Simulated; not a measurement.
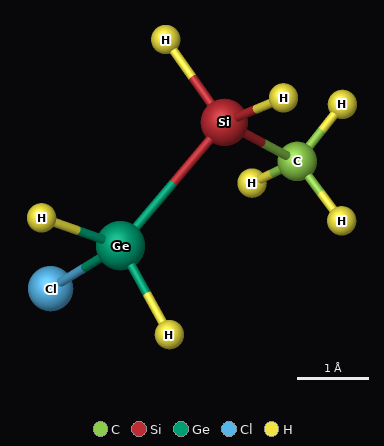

**Figure 1.** The structure as given in the input (ball-and-stick view, seen at a tilt). Sticks mark near contacts.

**Single-point calculation of CH7ClGeSi (charge −1)**

System: CH7ClGeSi, charge −1, multiplicity 2.
Method: UKS SPW92/def2-TZVP.

The geometry comes from this level: PBE0-D4/def2-TZVP. Figures and captions count atoms from 1; the log counts them from 0 in places.

**Input**
```yaml
crystal:
  periodic: [false, false, false]
  atoms:
    - {symbol: C, position_ang: [-0.958337, 1.415642, 0.114416]}
    - {symbol: Si, position_ang: [-0.269723, -0.129512, 0.910520]}
    - {symbol: Ge, position_ang: [1.222503, -1.205733, -0.603107]}
    - {symbol: Cl, position_ang: [0.123032, -1.382425, -2.473460]}
    - {symbol: H, position_ang: [-0.163253, 2.135220, -0.091432]}
    - {symbol: H, position_ang: [-1.691721, 1.891938, 0.768759]}
    - {symbol: H, position_ang: [-1.446319, 1.166278, -0.830031]}
    - {symbol: H, position_ang: [-1.347247, -1.101026, 1.237681]}
    - {symbol: H, position_ang: [0.477651, 0.182112, 2.160975]}
    - {symbol: H, position_ang: [2.482557, -0.391750, -0.948745]}
    - {symbol: H, position_ang: [1.636355, -2.637745, -0.224875]}
basis:
  gaussian: {orbitals: def2-TZVP, fitting: {mean_field: def2-universal-jkfit}, nuclear_model: gaussian}
total_charge: -1
magnetization: {spin_polarized: true, initial_magnetization: 1}
hamiltonian: {xc: {name: SPW92}}
output: {forces: true}
```

Hardware: 4 threads of Arm Neoverse V2, 23 GiB of memory available, shared host.

Launched with:
```bash
dft run in.yaml --threads 4 --pin off --events-out ev --progress --plain --max-ram 10444MiB
```

**The program's output**
```
Functional definition: SPW92
  name "SPW92"
  cite "Dirac, Proc. Camb. Phil. Soc. 26, 376 (1930) doi:10.1017/S0305004100016108"
  cite "Slater, Phys. Rev. 81, 385 (1951) doi:10.1103/PhysRev.81.385"
  cite "Perdew & Wang, Phys. Rev. B 45, 13244 (1992) doi:10.1103/PhysRevB.45.13244"
  exchange = slater_x
  correlation = pw_c
723 factors; integrals over basis functions are off by at most 6.1e-1 eV
mean field evaluation 1: about -77893.6225 eV, gradient 4.4e1 eV
mean field evaluation 2: about -77875.5475 eV, gradient 7.0e1 eV
mean field evaluation 4: about -77900.8932 eV, gradient 9.9e0 eV
mean field evaluation 8: about -77901.7470 eV, gradient 2.6e-1 eV
mean field evaluation 16: about -77901.7473 eV, gradient 6.9e-5 eV
mean field evaluation 32: about -77901.1437 eV, gradient 1.6e0 eV
mean field -77901.74734547 eV, -2862.8364112451 hartree, gradient 3.0e-5 eV, S^2 0.750495; 4 other end points of the search recorded, 0 dependent functions left out
the calculation of the forces begins
reference -77901.74738675 eV, -2862.8364127621 hartree; 39, 38 occupied and 156, 157 virtual orbitals, 723 factors
Total energy: -77901.74738675 eV, -2862.8364127621 hartree
Atom 0 at    -0.958337     1.415642     0.114416 Å, force     0.052607    -0.162475     0.121612 eV/Å
Atom 1 at    -0.269723    -0.129512     0.910520 Å, force     1.140412    -0.621182    -0.314553 eV/Å
Atom 2 at     1.222503    -1.205733    -0.603107 Å, force     0.075707     0.656979     2.046773 eV/Å
Atom 3 at     0.123032    -1.382425    -2.473460 Å, force    -1.195867    -0.408344    -2.471327 eV/Å
Atom 4 at    -0.163253     2.135220    -0.091432 Å, force     0.328322     0.251681    -0.088528 eV/Å
Atom 5 at    -1.691721     1.891938     0.768759 Å, force    -0.305821     0.221316     0.334241 eV/Å
Atom 6 at    -1.446319     1.166278    -0.830031 Å, force    -0.129939    -0.163769    -0.385083 eV/Å
Atom 7 at    -1.347247    -1.101026     1.237681 Å, force    -0.181015    -0.193765     0.126776 eV/Å
Atom 8 at     0.477651     0.182112     2.160975 Å, force    -0.222056     0.475543     0.434833 eV/Å
Atom 9 at     2.482557    -0.391750    -0.948745 Å, force     0.400310     0.081559     0.210947 eV/Å
Atom 10 at     1.636355    -2.637745    -0.224875 Å, force     0.037339    -0.137543    -0.015691 eV/Å
Dipole moment:     0.141218     0.062518    -0.087982 e Å
```

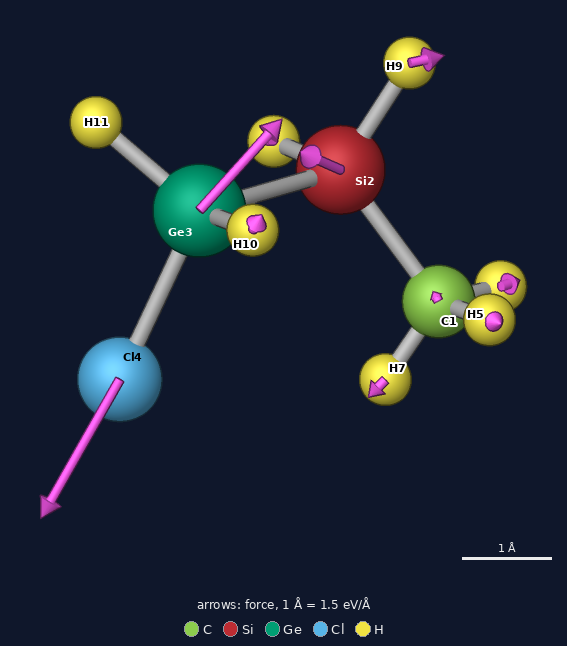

**Figure 2.** Forces on the atoms as pink arrows (ball-and-stick view, seen at a tilt; atoms are numbered from 1 in the order of the input); the smallest are left out. The largest act on Cl4 (2.78 eV/Å); Ge3 (2.15 eV/Å); Si2 (1.34 eV/Å). The geometry is not a stationary point of this energy.

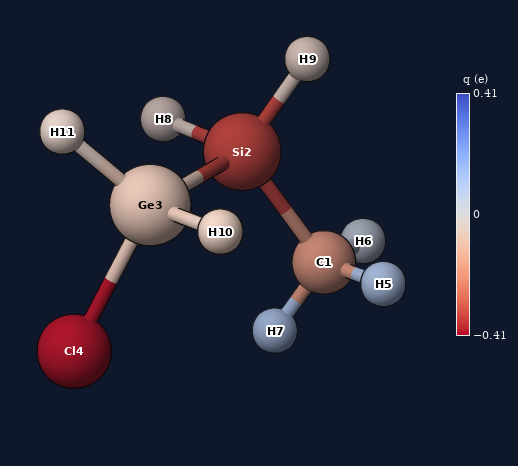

**Figure 3.** Mulliken charges, as the colour of each atom (ball-and-stick view, seen at a tilt; atoms are numbered from 1 in the order of the input; Mulliken charges depend strongly on the basis). By element: C −0.18, Si −0.34, Ge −0.07, Cl −0.39 and H −0.06 to +0.08 e.

**Results in brief**

```tsv
quantity	value
outcome	converged
total energy	−77901.7474 eV
⟨S²⟩	0.750
SCF solution under orbital rotations	stable
largest force (length of the vector)	2.776 eV/Å
wall time	3.1 s (CPU time 11 s)
peak memory	0.37 GiB
```
